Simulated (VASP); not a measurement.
# InBi: density of states

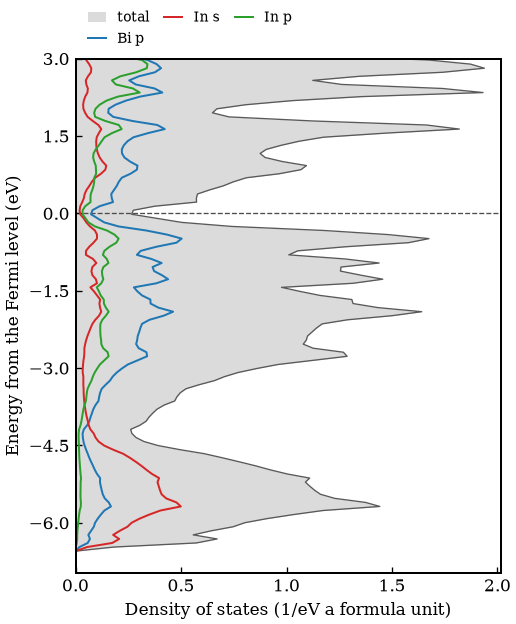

InBi, tetragonal, space group P4/nmm (No. 129); a = 4.904 Å and c = 4.847 Å. Calculated in VASP with the PBEsol functional (8 × 8 × 8 k-points). Zero is the Fermi level.

The density of states at the Fermi level is 0.26 per eV and formula unit. That is little: over the 2 eV below, the mean is 1.2, so the Fermi level sits in a dip. From about −6.5 eV up to zero the filled states follow one another without a break and hold 6 electrons a formula unit. The run's other 22 electrons a formula unit lie deeper. What lies between the atoms' spheres is in the total alone. No spin–orbit coupling is included, which for Bi and In changes the states noticeably.

Run time: 19 s on 4 MPI ranks of AMD EPYC 9R45 (Zen 5), shared host (VASP, SCF and DOS, PBEsol, InBi, 4 atoms, k-mesh 8×8×8, cutoff 400 eV).
